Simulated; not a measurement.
Single-point calculation of Si₂₇H₉NF₄ (part 1 of 2)

- system: Si₂₇H₉NF₄ (slab, 41 atoms in the cell)
- method: DFT PBE+D3(BJ), scalar-relativistic, plane waves, PAW, no spin polarisation

The structure derives from an entry of the Crystallography Open Database. It belongs to a series of runs on one base structure; here: the whole at its places in the relaxed adsorbed structure.

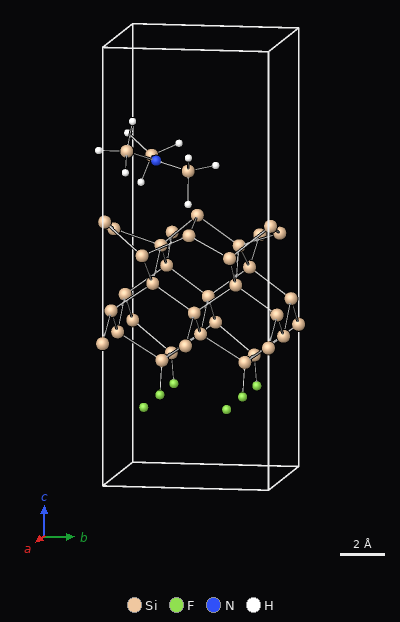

Fig. 1: The structure (ball-and-stick view of the cell of the calculation, with the vacuum cut short, seen slightly off an axis).

## Input
```yaml
crystal:
  lattice:
    - [7.6671877233, 0.0, 0.0]
    - [0.0, 7.6671877233, 0.0]
    - [0.0, 0.0, 28.6559005398]
  atoms:
    - { symbol: Si, position: [0.406511102, 0.25, 0.3316594426] }
    - { symbol: Si, position: [0.406511102, 0.75, 0.3316594426] }
    - { symbol: Si, position: [0.093488898, 0.25, 0.3316594426] }
    - { symbol: Si, position: [0.093488898, 0.75, 0.3316594426] }
    - { symbol: Si, position: [0.5, 0.5, 0.3789579076] }
    - { symbol: Si, position: [0.5, 0.0, 0.3789579076] }
    - { symbol: Si, position: [0.0, 0.5, 0.3789579076] }
    - { symbol: Si, position: [0.0, 0.0, 0.3789579076] }
    - { symbol: Si, position: [0.7493278433, 0.5072548556, 0.4221758766] }
    - { symbol: Si, position: [0.7503915365, 0.0066304284, 0.42244071] }
    - { symbol: Si, position: [0.2490708557, 0.5006823837, 0.4297543892] }
    - { symbol: Si, position: [0.251348147, -2.30888e-05, 0.4297382218] }
    - { symbol: Si, position: [0.7485670142, 0.7568816481, 0.468667769] }
    - { symbol: Si, position: [0.7532166667, 0.2572374876, 0.468128677] }
    - { symbol: Si, position: [0.2514661158, 0.7501162685, 0.4785251195] }
    - { symbol: Si, position: [0.2509843953, 0.2503375691, 0.4780602599] }
    - { symbol: Si, position: [-0.0138809486, 0.7630259416, 0.5203440294] }
    - { symbol: Si, position: [-0.0118840869, 0.2357316792, 0.5211496323] }
    - { symbol: Si, position: [0.5129420872, 0.7348477449, 0.5227542247] }
    - { symbol: Si, position: [0.5151007119, 0.2639348868, 0.5203094862] }
    - { symbol: Si, position: [0.9213307513, -0.0017191841, 0.5711506272] }
    - { symbol: Si, position: [0.8804171129, 0.4989638407, 0.5510675454] }
    - { symbol: Si, position: [0.6265924703, 0.0007352487, 0.5490588674] }
    - { symbol: Si, position: [0.5798907184, 0.4951130931, 0.5723964245] }
    - { symbol: F, position: [0.4838923508, 0.2517534793, 0.2792094405] }
    - { symbol: F, position: [0.4843502372, 0.7502955064, 0.2792570411] }
    - { symbol: F, position: [0.0150322608, 0.2509477135, 0.2793312227] }
    - { symbol: F, position: [0.0156446794, 0.7509863051, 0.2792426469] }
    - { symbol: Si, position: [0.6105547265, 0.2255616085, 0.6679439974] }
    - { symbol: "N", position: [0.8301017435, 0.2919866901, 0.6681176083] }
    - { symbol: Si, position: [0.9911139492, 0.1441061575, 0.688203653] }
    - { symbol: Si, position: [0.9032354299, 0.4985706595, 0.6556210496] }
    - { symbol: H, position: [0.5518094845, 0.1497421313, 0.621910384] }
    - { symbol: H, position: [0.6014248421, 0.0792388115, 0.7024777675] }
    - { symbol: H, position: [0.4942983388, 0.3693235245, 0.6837155564] }
    - { symbol: H, position: [0.9243384023, -0.0376970989, 0.6856964503] }
    - { symbol: H, position: [1.1536292578, 0.1653410529, 0.6601096786] }
    - { symbol: H, position: [1.0324866344, 0.1867034912, 0.7380222548] }
    - { symbol: H, position: [1.0668428692, 0.5296950833, 0.6828802443] }
    - { symbol: H, position: [0.9860055347, 0.5133001054, 0.6053221053] }
    - { symbol: H, position: [0.7741467322, 0.641016165, 0.6607376542] }
basis:
  ecutwfc: 420
kpoints:
  mp_grid: { grid: [2, 2, 1] }
hamiltonian:
  xc: pbe
  dispersion: d3bj
scf:
  occupations: { method: gaussian, width: 0.05 }
output:
  forces: true
  eigenvalues: true
  write_density: true
  volumetric_format: npy
efield:
  axis: 3
  dipole_correction: true
  ramp_width: 0.04
```

Hardware: 4 threads of Intel Xeon (Sapphire Rapids), 32 GiB of memory available, shared host.

Launch command:
```bash
dft run input.yaml --threads 4 --pin off --max-ram 10240MiB --backend cpu --events-out ev --progress --plain --runs-dir out
```

## Log
```
Engine: dft, x86_64-unknown-linux-gnu
Pseudopotentials: kind: paw
Pseudopotential: Si, paw, valence charge 4, recommended cutoff 420 eV (normal), Si.paw
Pseudopotential: F, paw, valence charge 7, recommended cutoff 420 eV (normal), F.paw
Pseudopotential: N, paw, valence charge 5, recommended cutoff 420 eV (normal), N.paw
Pseudopotential: H, paw, valence charge 1, recommended cutoff 420 eV (normal), H.paw
Functional definition: PBE
  parameter kappa = 0.804
  parameter beta = 0.06672455060314922
  exchange = pbe_x(kappa = kappa, mu = beta*pi^2/3)
  correlation = pbe_c(beta = beta)
Crystal: 41 atoms, lattice volume = 1684.559 Å³
Basis set: ecut = 420 eV, 32851 PW (Γ), exchange–correlation on 108×108×384 points (8 copies of the dense FFT grid, shifted against one another)
Bands: 116, of which v1, the nominal top of the filled ones, is band 75 counted from 1 (74 counted from 0)
Symmetry: 1 space group operations
Space group: P1 (ITA 1), of the structure as read, at distance tolerance 1.2e-4 Å
k-points: 4
Non-local potential: Si, projectors of the file, l = 0: 2, l = 1: 2, l = 2: 2
Non-local potential: F, projectors of the file, l = 0: 2, l = 1: 2, l = 2: 1
Non-local potential: N, projectors of the file, l = 0: 2, l = 1: 2, l = 2: 1
Non-local potential: H, projectors of the file, l = 0: 2, l = 1: 1
PAW form: soft (Blöchl's): semilocal exchange-correlation on the pseudo side does not see the compensation charge
PAW one-centre angular grid: Si, 110 points (default); XC on 64 Gauss nodes
PAW one-centre angular grid: F, 110 points (default); XC on 64 Gauss nodes
PAW one-centre angular grid: N, 110 points (default); XC on 64 Gauss nodes
PAW one-centre angular grid: H, 110 points (default); XC on 64 Gauss nodes
Initial density: superposition of atomic densities (neutral atoms: chi_scale 0, normalization atom), corrected by the library's trained network
Initial wavefunctions: pseudopotential atomic-orbital guess
Functional: x = pbe(κ = 0.804, μ = 0.2195149727645171), c = pbe(β = 0.06672455060314922)
SCF iter   1: F=—  HF=-20932.620480 eV  |F-HF|=—  |Δ(HF+E_count)|=         —  Δρ=2.61e-3  dr2=3.59e-1  ethr=1.77e-3  p=0.455 e·Å  D=4.89e-2 V/Å  ΔV_dip=-1.40 eV  dr2_dipole=5.86e-2  V_vac-E_F(+/−)=4.17/5.57 eV  ⟨swp⟩=8.2  Hψ=2634  notcnv=0  defer=77
efield: sawtooth ramp at fractional position 0.9886 (placed from the atoms, in the widest stretch of the axis that holds none; the zero of the levels goes with the place), width 0.0400; the density the first Hamiltonian is built on has a dipole p = 0.455 e·Å; the dipole correction subtracts the counter field D = 4.89e-2 V/Å, which shifts the + side's vacuum level by -1.40 eV against the − side's; the planar-averaged density in the ramp window peaks in size at 1.2e-6 e/Å³
preconditioner: auto → Resta (q_TF=auto, 1.823 Å⁻¹)  ε∞=2.5  [insulator: Δε(μ)=0.329 eV  Ē_g=8.602 eV  σ=0.050 eV  W_gap=1.00  n_scr=156 (ndim 8)  ℏωp=10.7 eV  f_vac=0.542  D(μ)=0.00/eV (n_scr^D=0)  ε∞_Penn≈2.5  vacuum switching on, ρ_ref=5.4e-3 e/Å³]
SCF iter   2: F=—  HF=-20932.558385 eV  |F-HF|=—  |Δ(HF+E_count)|=   6.21e-2  Δρ=1.54e-3  dr2=2.49e-1  ethr=2.39e-4  p=0.698 e·Å  D=7.49e-2 V/Å  ΔV_dip=-2.15 eV  dr2_dipole=5.52e-2  V_vac-E_F(+/−)=3.70/5.84 eV  ⟨swp⟩=3.0  Hψ=678  notcnv=0  defer=142
preconditioner: auto → LDOS  [insulator: Δε(μ)=0.107 eV  Ē_g=8.554 eV  σ=0.050 eV  W_gap=0.87  n_scr=156 (ndim 8)  ℏωp=10.7 eV  f_vac=0.542  D(μ)=3.61/eV (n_scr^D=4)  ε∞_Penn≈2.6  β→1.0]
SCF iter   3: F=—  HF=-20932.546034 eV  |F-HF|=—  |Δ(HF+E_count)|=   1.24e-2  Δρ=6.56e-4  dr2=3.79e-2  ethr=1.66e-4  p=0.662 e·Å  D=7.11e-2 V/Å  ΔV_dip=-2.04 eV  dr2_dipole=8.23e-3  V_vac-E_F(+/−)=3.83/5.87 eV  ⟨swp⟩=2.8  Hψ=486  notcnv=0  defer=142
SCF iter   4: F=—  HF=-20932.543945 eV  |F-HF|=—  |Δ(HF+E_count)|=   2.09e-3  Δρ=2.94e-4  dr2=4.01e-3  ethr=2.53e-5  p=0.679 e·Å  D=7.30e-2 V/Å  ΔV_dip=-2.09 eV  dr2_dipole=4.33e-4  V_vac-E_F(+/−)=3.82/5.92 eV  ⟨swp⟩=2.0  Hψ=532  notcnv=0  defer=141
SCF iter   5: F=—  HF=-20932.543657 eV  |F-HF|=—  |Δ(HF+E_count)|=   2.88e-4  Δρ=1.36e-4  dr2=1.24e-3  ethr=2.67e-6  p=0.690 e·Å  D=7.41e-2 V/Å  ΔV_dip=-2.12 eV  dr2_dipole=7.84e-7  V_vac-E_F(+/−)=3.81/5.93 eV  ⟨swp⟩=2.0  Hψ=660  notcnv=0  defer=141
SCF iter   6: F=—  HF=-20932.543524 eV  |F-HF|=—  |Δ(HF+E_count)|=   1.33e-4  Δρ=4.82e-5  dr2=1.78e-4  ethr=8.28e-7  p=0.689 e·Å  D=7.40e-2 V/Å  ΔV_dip=-2.12 eV  dr2_dipole=1.17e-5  V_vac-E_F(+/−)=3.80/5.92 eV  ⟨swp⟩=2.0  Hψ=553  notcnv=0  defer=141
SCF iter   7: F=—  HF=-20932.543514 eV  |F-HF|=—  |Δ(HF+E_count)|=   9.67e-6  Δρ=2.12e-5  dr2=1.42e-5  ethr=1.19e-7  p=0.691 e·Å  D=7.42e-2 V/Å  ΔV_dip=-2.13 eV  dr2_dipole=1.74e-7  V_vac-E_F(+/−)=3.81/5.93 eV  ⟨swp⟩=2.0  Hψ=469  notcnv=0  defer=141
SCF iter   8: F=—  HF=-20932.543793 eV  |F-HF|=—  |Δ(HF+E_count)|=   2.79e-4  Δρ=9.53e-6  dr2=2.47e-6  ethr=9.49e-9  p=0.691 e·Å  D=7.42e-2 V/Å  ΔV_dip=-2.13 eV  dr2_dipole=7.14e-8  V_vac-E_F(+/−)=3.81/5.93 eV  ⟨swp⟩=2.0  Hψ=608  notcnv=0  defer=141
SCF iter   9: F=—  HF=-20932.543795 eV  |F-HF|=—  |Δ(HF+E_count)|=   1.96e-6  Δρ=4.52e-6  dr2=4.21e-7  ethr=1.65e-9  p=0.691 e·Å  D=7.42e-2 V/Å  ΔV_dip=-2.13 eV  dr2_dipole=1.36e-10  V_vac-E_F(+/−)=3.81/5.93 eV  ⟨swp⟩=2.0  Hψ=525  notcnv=0  defer=141
SCF iter  10: F=-20932.543796 eV  HF=-20932.543796 eV  |F-HF|=1.78e-7  |Δ(HF+E_count)|=   6.12e-7  Δρ=2.14e-6  dr2=9.82e-8  ethr=6.67e-11  p=0.691 e·Å  D=7.42e-2 V/Å  ΔV_dip=-2.13 eV  dr2_dipole=8.08e-9  V_vac-E_F(+/−)=3.81/5.93 eV  ⟨swp⟩=23.2  Hψ=3899  notcnv=0
WARN: dispersion: an atom stands within reach of a switch of its C6 between two reference coordination numbers of its element: through that C6 alone, e_disp changes by 0.025 eV or more while the distances to its neighbours run over a stretch of 0.05 Å that contains this geometry (sites counted from 0 in the run's list of atoms or, in a supercell that it derives, in that cell's: here a list of 41) — site 22 (Si): coordination number 3.305 (about 3.16 to 3.45 with every neighbour 0.05 Å farther or nearer), switch near 3.404 between the references 2.941 (weight 0.68) and 3.868 (weight 0.32), e_disp changing by some 0.03 eV. This is how the published method behaves, and the energy and the forces stay consistent. Where you compare this geometry's total energy with another's, compare their components.e_disp too, and, where the geometries are yours to choose, keep both on one side of the switch, which a site's coordination number tells: a relaxation that ends in reach of it can search the other side under relax.adjacent_minimum: search, except where no move that the cell, the constraints and the symmetry allow carries the atom there
SCF 1 converged in 10 iterations: F = -20932.543796 eV  dr2 = 9.82e-8
  greatest PAW one-centre occupation: 0.933 electrons in one spin orbital (limit 2), on the F atom at site 26 (counted from 0), in its partial waves of l = 0
```

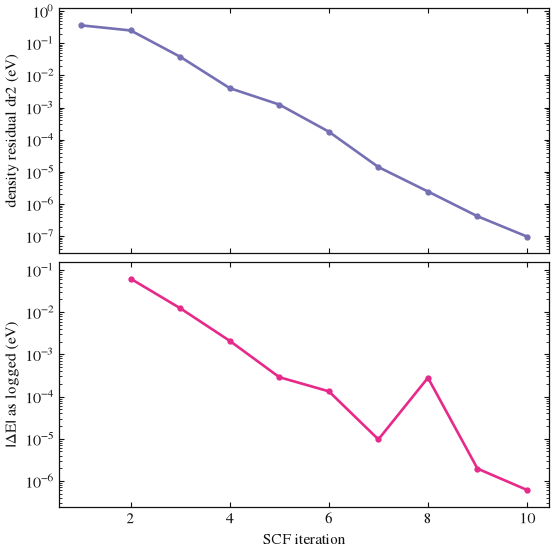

Fig. 2: Convergence of the self-consistent field: density residual dr2 and size of the energy change against the SCF iteration. The residual falls at every step.

```
SCF converged after 10 iterations
Free energy (F): -20932.543796 eV
Harris-Foulkes:  -20932.543796 eV  (|F-HF|=1.78e-7)
Internal energy: -20932.543540 eV  (E = F + TS)
E sigma→0 (E₀):  -20932.543668 eV
Entropy (-TS):   -0.000256 eV (-0.006 meV/atom)
Fermi energy:    -0.734997 eV
Dipole field:    D = 0.074236 V/Å  (p = 0.691102 e·Å, saw-weighted, corrected)
Work function:   Φ+ = 3.8052 eV   Φ− = 5.9325 eV
Levels:          The Fermi level and band energies are counted from a zero that moves with the ramp; work functions are not
--- Per-component energies (eV) ---
  E_band       = -1110.126034
  E_kinetic    = 2166.892474
  E_local      = -53389.459865  (includes V_loc(G=0)·N_el)
  E_nonlocal   = 1047.382899
  E_hartree    = 25622.284164
  E_xc         = -1942.967059
  E_vxc        = -1841.478674  (∫ρ·V_xc dr)
  E_paw        = -14777.831870  (= ΣΔE_a)
  E_vpaw       = -355.023277  (= ΣTr[D̂ρ^β])
  E_aug_tail   = -0.002786  (compensation charges beyond the density's cutoff)
  E_efield     = 0.025652  (sawtooth field / dipole correction)
  E_vefield    = 17.009808  (∫n·V_field dr)
  E_ewald      = 20348.240553
  E_disp       = -7.107701  (pairwise vdW)
  E_smearing   = -0.000256  (= −TS)
  E_closure    = -0.000000  (closes the sum)
  Σ components = -20932.543796   (vs F -20932.543796, Δ=0.00e0)
```

Timing: the PBE+D3(BJ) single point behind this (41 atoms in its input) took 12 s on 4 threads of Intel Xeon Platinum 8488C (Sapphire Rapids). The machine was shared, and the program was a development build.
